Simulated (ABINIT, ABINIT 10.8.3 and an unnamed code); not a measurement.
# AlHO2 (Pnnm): one GW calculation in two programs

At matched settings, how closely do two programs agree for AlHO2 (Pnnm)?

Calculated with ABINIT 10.8.3 and the unnamed code; LDA and many-body steps on it, plane waves.

### 1. The starting structure

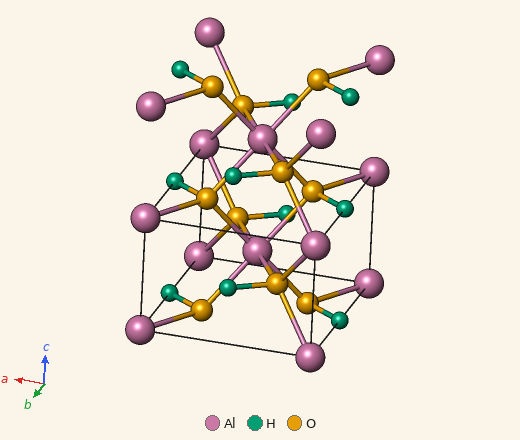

Start, viewed from a free direction; aluminium pink, hydrogen teal, oxygen orange. 1×1×2 cells are drawn. Some periodic images of atoms are drawn too.

As a file:

```cif
data_structure
_symmetry_space_group_name_H-M 'P 1'
_symmetry_Int_Tables_number 1
_cell_length_a 4.1862
_cell_length_b 4.7342
_cell_length_c 2.8627
_cell_angle_alpha 90.000
_cell_angle_beta 90.000
_cell_angle_gamma 90.000
_cell_volume 56.74
loop_
_atom_site_label
_atom_site_type_symbol
_atom_site_fract_x
_atom_site_fract_y
_atom_site_fract_z
_atom_site_occupancy
Al1 Al 0.50000 0.50000 0.50000 1
Al2 Al 0.00000 0.00000 0.00000 1
H3 H 0.50000 0.00000 0.50000 1
H4 H 0.00000 0.50000 0.00000 1
O5 O 0.73908 0.14517 0.50000 1
O6 O 0.26092 0.85483 0.50000 1
O7 O 0.76092 0.64517 0.00000 1
O8 O 0.23908 0.35483 0.00000 1
```

The cell and positions are those that the Materials Project relaxed with its own functionals (PBE, PBE+U or r2SCAN), kept fixed.

### 2. Empty states on the mesh, 2×2×4 mesh, 116 bands

This step: ABINIT 10.8.3; DFT, LDA, plane waves, norm-conserving pseudopotentials.

The sums over transitions need many empty states on a uniform mesh; this step solves for them.

Contents of run.abi:

```
acell 3*1.0 Angstrom
rprim 
  4.186247000000 0.000000000000 0.000000000000
  0.000000000000 4.734166000000 0.000000000000
  0.000000000000 0.000000000000 2.862746000000
ntypat 3
znucl 13 1 8
natom 8
typat 1 1 2 2 3 3 3 3
xred 
  0.500000000000 0.500000000000 0.500000000000
  0.000000000000 -0.000000000000 0.000000000000
  0.500000000000 -0.000000000000 0.500000000000
  0.000000000000 0.500000000000 0.000000000000
  0.739083000000 0.145168000000 0.500000000000
  0.260917000000 0.854832000000 0.500000000000
  0.760917000000 0.645168000000 0.000000000000
  0.239083000000 0.354832000000 0.000000000000
pp_dirpath "pseudos"
pseudos "Al.upf, H.upf, O.upf"
ecut 36
ngkpt 2 2 4
nshiftk 1
shiftk 0 0 0
kptopt 1
chksymbreak 0
irdden 1
istwfk *1
nband 116
prtvol 0
optdriver 6
gwr_task "HDIAGO"
paral_kgb 0
occopt 1
indata_prefix "in"
outdata_prefix "out"
tmpdata_prefix "tmp"
```

Started as:

```console
$ OMP_NUM_THREADS=1 mpirun -n 4 abinit run.abi > log
```

Output:

```text
.Version 10.8.3 of ABINIT. v10.8.2 released Aug 2026.

 Symmetries : space group Pn n m (# 58); Bravais oP (primitive ortho.)
[... echo of the input left out ...]
== DATASET  1 ==================================================================
-   mpi_nproc: 4, omp_nthreads: 1 (-1 if OMP is not activated)

--- !DatasetInfo
iteration_state: {dtset: 1, }
dimensions: {natom: 8, nkpt: 12, mband: 116, nsppol: 1, nspinor: 1, nspden: 1, mpw: 3976, }
cutoff_energies: {ecut:  36.0, pawecutdg:  -1.0, }
[...]
Direct band gap semiconductor
 Fundamental gap:     5.900 (eV)
   VBM:     4.444 (eV) at k: [ 0.0000E+00,  0.0000E+00,  0.0000E+00]
   CBM:    10.344 (eV) at k: [ 0.0000E+00,  0.0000E+00,  0.0000E+00]
 Direct gap:         5.900 (eV) at k: [ 0.0000E+00,  0.0000E+00,  0.0000E+00]

== END DATASET(S) ==============================================================
================================================================================

 -outvars: echo values of variables after computation  --------
           etotal      0.0000000000E+00
            nband         116
             nkpt          12
          spgroup          58
 [... the other variables as echoed above ...]

 Calculation completed.
```

Wall time 2 min (4 MPI ranks of Arm Neoverse V2, shared host); peak memory 3.6 GiB.

Numbers from this step:

```
gap                                                           : 5.900 eV
k of the valence top                                          : 0, 0, 0
k of the conduction bottom                                    : 0, 0, 0
least direct gap                                              : 5.900 eV
k points computed                                             : 12
lowest point of the top converged band, above the valence top : 69.2230 eV
```

On this mesh the gap is 5.900 eV.

The density comes from a self-consistent run that is not shown.

### 3. Screening, 2×2×4 mesh, 53 bands, screening to 114.3 eV

The RPA dielectric matrix is built and inverted for each q.

This step: RPA screening on LDA, plane waves, norm-conserving pseudopotentials.

run.abi, as its differences from that of step 2:

```diff
@@ -26,10 +26,11 @@
 chksymbreak 0
-irdden 1
 istwfk *1
-nband 116
-prtvol 0
-optdriver 6
-gwr_task "HDIAGO"
-paral_kgb 0
 occopt 1
+irdwfk 1
+optdriver 3
+nband 53
+ecuteps 4.2
+inclvkb 2
+awtr 1
+symchi 1
 indata_prefix "in"
```

Output:

```text
.Version 10.8.3 of ABINIT. v10.8.2 released Aug 2026.

 Symmetries : space group Pn n m (# 58); Bravais oP (primitive ortho.)
[... echo of the input left out ...]
== DATASET  1 ==================================================================
-   mpi_nproc: 4, omp_nthreads: 1 (-1 if OMP is not activated)

--- !DatasetInfo
iteration_state: {dtset: 1, }
dimensions: {natom: 8, nkpt: 12, mband: 53, nsppol: 1, nspinor: 1, nspden: 1, mpw: 3976, }
cutoff_energies: {ecut:  36.0, pawecutdg:  -1.0, }
electrons: {nelect:   3.20000000E+01, charge:   0.00000000E+00, occopt:   1.00000000E+00, tsmear:   1.00000000E-02, }

 SCREENING: Calculation of the susceptibility and dielectric matrices

 Based on a program developped by R.W. Godby, V. Olevano, G. Onida, and L. Reining.
 Incorporated in ABINIT by V. Olevano, G.-M. Rignanese, and M. Torrent.
.Using double precision arithmetic ; gwpc =  8

[... cell and pseudopotentials left out ...]
--------------------------------------------------------------------------------

 ==== K-mesh for the wavefunctions ====
 Number of points in the irreducible wedge :    12
[... list of points left out ...]
 Together with  8 symmetry operations and time-reversal symmetry
 yields    16 points in the full Brillouin Zone.

 ==== Q-mesh for the screening function ====
 Number of points in the irreducible wedge :    12
[... list of points left out ...]
 Together with  8 symmetry operations and time-reversal symmetry
 yields    16 points in the full Brillouin Zone.

 setmesh: FFT mesh size selected  =    30x   36x   20
          total number of points  =        21600

 vcoul_init : cutoff-mode = AUXILIARY_FUNCTION
 q-points for optical limit:   1
     1)      0.000010    0.000020    0.000030

- screening: taking advantage of time-reversal symmetry
- Maximum band index for partially occupied states nbvw = 16
- Remaining bands to be divided among processors   nbcw = 37
- Number of bands treated by each node ~9

 Number of electrons calculated from density =   32.0000; Expected =   32.0000
 average of density, n =  0.083580
 r_s =    1.4188
 omega_plasma =   27.8873 [eV]

 calculating chi0 at frequencies [eV] :
  1    0.000000E+00    0.000000E+00
  2    0.000000E+00    2.788732E+01

--------------------------------------------------------------------------------
  q-point number  1        q = ( 0.000000, 0.000000, 0.000000) [r.l.u.]
--------------------------------------------------------------------------------
[... chi0 elements left out ...]
 For q-point:  0.000010 0.000020 0.000030
  dielectric constant =   3.0618
  dielectric constant without local fields =   3.2675

  Average fulfillment of the sum rule on Im[epsilon] for q-point    1 :     39.00  [%]
[... wings left out ...]
  q-point number  2        q = ( 0.500000, 0.000000, 0.000000) [r.l.u.]
--------------------------------------------------------------------------------
[... chi0 elements left out ...]
  Average fulfillment of the sum rule on Im[epsilon] for q-point    2 :     51.30  [%]

 [... 10 further q-points ...]
```

It took 13 s on 4 MPI ranks; peak memory 0.91 GiB.

This step gave:

| Quantity | Value |
| --- | --- |
| ε∞ with local fields, on this mesh, along the program's q direction | 3.062 |
| the same without local fields | 3.268 |
| plasma frequency | 27.89 eV |
| plane waves in the screening matrix | 163 |

Local fields lower ε∞ by 6 %. On a Γ-centred mesh this coarse the value itself is usually too large, while a short band sum pulls it down.

### 4. ABINIT, norm-conserving, Godby-Needs plasmon pole

The self-energy is evaluated for the states that the input lists, and the levels follow from it, in one-shot runs by the linearised quasiparticle equation.

This step: G0W0 on LDA, plane waves, norm-conserving pseudopotentials.

run.abi, as its differences from that of step 3:

```diff
@@ -29,8 +29,15 @@
 irdwfk 1
-optdriver 3
+optdriver 4
 nband 53
+gwcalctyp 0
+ecutsigx 36
+symsigma 1
+nkptgw 1
+kptgw 
+  0.0000000000 0.0000000000 0.0000000000
+bdgw 
+  15 18
 ecuteps 4.2
-inclvkb 2
-awtr 1
-symchi 1
+irdscr 1
+ppmodel 1
 indata_prefix "in"
```

Output:

```text
.Version 10.8.3 of ABINIT. v10.8.2 released Aug 2026.

 Symmetries : space group Pn n m (# 58); Bravais oP (primitive ortho.)
[... echo of the input left out ...]
== DATASET  1 ==================================================================
-   mpi_nproc: 4, omp_nthreads: 1 (-1 if OMP is not activated)

--- !DatasetInfo
iteration_state: {dtset: 1, }
dimensions: {natom: 8, nkpt: 12, mband: 53, nsppol: 1, nspinor: 1, nspden: 1, mpw: 3976, }
cutoff_energies: {ecut:  36.0, pawecutdg:  -1.0, }
electrons: {nelect:   3.20000000E+01, charge:   0.00000000E+00, occopt:   1.00000000E+00, tsmear:   1.00000000E-02, }

 SIGMA: Calculation of the GW corrections

 Based on a program developped by R.W. Godby, V. Olevano, G. Onida, and L. Reining.
 Incorporated in ABINIT by V. Olevano, G.-M. Rignanese, and M. Torrent.
.Using double precision arithmetic ; gwpc =  8

[... cell and pseudopotentials left out ...]
--------------------------------------------------------------------------------

 ==== K-mesh for the wavefunctions ====
 Number of points in the irreducible wedge :    12
[... list of points left out ...]
 Together with  8 symmetry operations and time-reversal symmetry
 yields    16 points in the full Brillouin Zone.

 ==== Q-mesh for screening function ====
 Number of points in the irreducible wedge :    12
[... list of points left out ...]
 Together with  8 symmetry operations and time-reversal symmetry
 yields    16 points in the full Brillouin Zone.

 vcoul_init : cutoff-mode = AUXILIARY_FUNCTION
 q-points for optical limit:   1
     1)      0.000010    0.000020    0.000030
 setmesh: FFT mesh size selected  =    48x   54x   32
          total number of points  =        82944

 Number of electrons calculated from density =   32.0000; Expected =   32.0000
 average of density, n =  0.083580
 r_s =    1.4188
 omega_plasma =   27.8873 [eV]

 === KS Band Gaps ===
  >>>> For spin  1
   Minimum direct gap =   5.9000 [eV], located at k-point      :   0.0000  0.0000  0.0000
   Fundamental gap    =   5.9000 [eV], Top of valence bands at :   0.0000  0.0000  0.0000
                                       Bottom of conduction at :   0.0000  0.0000  0.0000
 SIGMA fundamental parameters:
 PLASMON POLE MODEL  1
 number of plane-waves for SigmaX                 3947
 number of plane-waves for SigmaC and W            163
 number of plane-waves for wavefunctions          3947
 number of bands                                    53
 number of independent spin polarizations            1
 number of spinorial components                      1
 number of k-points in IBZ                          12
 number of q-points in IBZ                          12
 number of symmetry operations                       8
 number of k-points in BZ                           16
 number of q-points in BZ                           16
 number of frequencies for dSigma/dE                 9
 frequency step for dSigma/dE [eV]                0.25
 number of omega for Sigma on real axis              0
 max omega for Sigma on real axis  [eV]           0.00
 zcut for avoiding poles [eV]                     0.10

 EPSILON^-1 parameters (SCR file):
 dimension of the eps^-1 matrix on file            163
 dimension of the eps^-1 matrix used               163
 number of plane-waves for wavefunctions          3947
 number of bands                                    53
 number of q-points in IBZ                          12
 number of frequencies                               2
 number of real frequencies                          1
 number of imag frequencies                          1

 matrix elements of self-energy operator (all in [eV])

 Perturbative Calculation

--- !SelfEnergy_ee
iteration_state: {dtset: 1, }
kpoint     : [   0.000,    0.000,    0.000, ]
spin       : 1
KS_gap     :    5.900
QP_gap     :    8.306
Delta_QP_KS:    2.406
data: !SigmaeeData |
     Band     E0 <VxcDFT>   SigX SigC(E0)      Z dSigC/dE  Sig(E)    E-E0       E
       15   4.397 -20.446 -25.821   4.590   0.818  -0.222 -21.088  -0.643   3.755
       16   4.444 -20.694 -25.955   4.513   0.819  -0.220 -21.307  -0.613   3.831
       17  10.344 -14.137  -8.926  -3.112   0.855  -0.170 -12.343   1.794  12.138
       18  13.181 -10.275  -4.623  -3.403   0.871  -0.148  -8.315   1.960  15.141

== END DATASET(S) ==============================================================
================================================================================

 -outvars: echo values of variables after computation  --------
           etotal      0.0000000000E+00
            nband          53
             nkpt          12
          spgroup          58
 [... the other variables as echoed above ...]

 Calculation completed.
```

Elapsed: 3.2 s, on 4 MPI ranks; peak memory 0.59 GiB.

This step gave:

```yaml
g0w0_gap_on_the_points_computed: 8.307 eV
starting_gap_on_the_mesh: 5.900 eV
k_of_the_valence_top: 0, 0, 0
k_of_the_conduction_bottom: 0, 0, 0
z_at_the_valence_top: 0.819
z_at_the_conduction_bottom: 0.855
least_direct_g0w0_gap_on_the_computed_points: 8.307 eV
```

The gap on the mesh goes from 5.90 eV to 8.31 eV, a correction of +2.41 eV.

### 5. Screening, 2×2×4 mesh, 53 bands, screening to 114.3 eV

This step: RPA screening on LDA, plane waves, norm-conserving pseudopotentials.

run.abi, as its differences from that of step 4:

```diff
@@ -29,15 +29,14 @@
 irdwfk 1
-optdriver 4
+optdriver 3
 nband 53
-gwcalctyp 0
-ecutsigx 36
-symsigma 1
-nkptgw 1
-kptgw 
-  0.0000000000 0.0000000000 0.0000000000
-bdgw 
-  15 18
 ecuteps 4.2
-irdscr 1
-ppmodel 1
+inclvkb 2
+awtr 1
+symchi 1
+gwcalctyp 2
+nfreqre 16
+freqremax 40 eV
+nfreqim 8
+spmeth 1
+nomegasf 120
 indata_prefix "in"
```

Output:

```text
.Version 10.8.3 of ABINIT. v10.8.2 released Aug 2026.

 Symmetries : space group Pn n m (# 58); Bravais oP (primitive ortho.)
[... echo of the input left out ...]
== DATASET  1 ==================================================================
-   mpi_nproc: 4, omp_nthreads: 1 (-1 if OMP is not activated)

--- !DatasetInfo
iteration_state: {dtset: 1, }
dimensions: {natom: 8, nkpt: 12, mband: 53, nsppol: 1, nspinor: 1, nspden: 1, mpw: 3976, }
cutoff_energies: {ecut:  36.0, pawecutdg:  -1.0, }
electrons: {nelect:   3.20000000E+01, charge:   0.00000000E+00, occopt:   1.00000000E+00, tsmear:   1.00000000E-02, }

 SCREENING: Calculation of the susceptibility and dielectric matrices

 Based on a program developped by R.W. Godby, V. Olevano, G. Onida, and L. Reining.
 Incorporated in ABINIT by V. Olevano, G.-M. Rignanese, and M. Torrent.
.Using double precision arithmetic ; gwpc =  8

[... cell and pseudopotentials left out ...]
--------------------------------------------------------------------------------

 ==== K-mesh for the wavefunctions ====
 Number of points in the irreducible wedge :    12
[... list of points left out ...]
 Together with  8 symmetry operations and time-reversal symmetry
 yields    16 points in the full Brillouin Zone.

 ==== Q-mesh for the screening function ====
 Number of points in the irreducible wedge :    12
[... list of points left out ...]
 Together with  8 symmetry operations and time-reversal symmetry
 yields    16 points in the full Brillouin Zone.

 setmesh: FFT mesh size selected  =    30x   36x   20
          total number of points  =        21600

 vcoul_init : cutoff-mode = AUXILIARY_FUNCTION
 q-points for optical limit:   1
     1)      0.000010    0.000020    0.000030

- screening: taking advantage of time-reversal symmetry
- Maximum band index for partially occupied states nbvw = 16
- Remaining bands to be divided among processors   nbcw = 37
- Number of bands treated by each node ~9

 Number of electrons calculated from density =   32.0000; Expected =   32.0000
 average of density, n =  0.083580
 r_s =    1.4188
 omega_plasma =   27.8873 [eV]

 calculating chi0 at frequencies [eV] :
  1    0.000000E+00    0.000000E+00
  2    2.666667E+00    0.000000E+00
  3    5.333333E+00    0.000000E+00
[...]
23    0.000000E+00    7.102414E+01
 24    0.000000E+00    1.000028E+02

--------------------------------------------------------------------------------
  q-point number  1        q = ( 0.000000, 0.000000, 0.000000) [r.l.u.]
--------------------------------------------------------------------------------
[... chi0 elements left out ...]
  [... further frequencies ...]

 No. of calculated frequencies >  15, stop printing
 For q-point:  0.000010 0.000020 0.000030
  dielectric constant =   3.0640
  dielectric constant without local fields =   3.2699

  Average fulfillment of the sum rule on Im[epsilon] for q-point    1 :     39.00  [%]
[... wings left out ...]
  q-point number  2        q = ( 0.500000, 0.000000, 0.000000) [r.l.u.]
--------------------------------------------------------------------------------
[... chi0 elements left out ...]
  [... further frequencies ...]

 No. of calculated frequencies >  15, stop printing
  Average fulfillment of the sum rule on Im[epsilon] for q-point    2 :     51.30  [%]

 [... 10 further q-points ...]
```

The job ended after 16 s (4 MPI ranks; peak memory 1.1 GiB; 64 s of CPU time).

Numbers from this step:

```yaml
eps_infinity_with_local_fields_on_this_mesh_along_the_program_s_q_direction: 3.064
the_same_without_local_fields: 3.270
plasma_frequency: 27.89 eV
plane_waves_in_the_screening_matrix: 163
```

[end of part 1 of 2]

[Paths, hosts, dates, memory and timing lines, banners, echoed tables and standing remarks are left out of the program output.]

[Logs are printed without paths, hosts, clocks, repeated set-up lines and the standing remarks that a program may print on its own settings, such as how far it seeks lower states.]

[Runs of the session that timed out or met a known fault of the program may be left out.]

[Hosts, paths, dates, database ids (printed as entryN), source tags and the programs' standing remarks are cut or masked in the printed files.]

[G0W0 gaps are taken among the corrected bands and points alone; a level outside them can change the order at an edge.]

[Where the unnamed code stands beside ABINIT at settings called matched, ABINIT's density can come from a denser mesh and the files from another edition; pairs whose starting gaps differed by over 0.03 eV were left out, so agreement reads better than it is.]
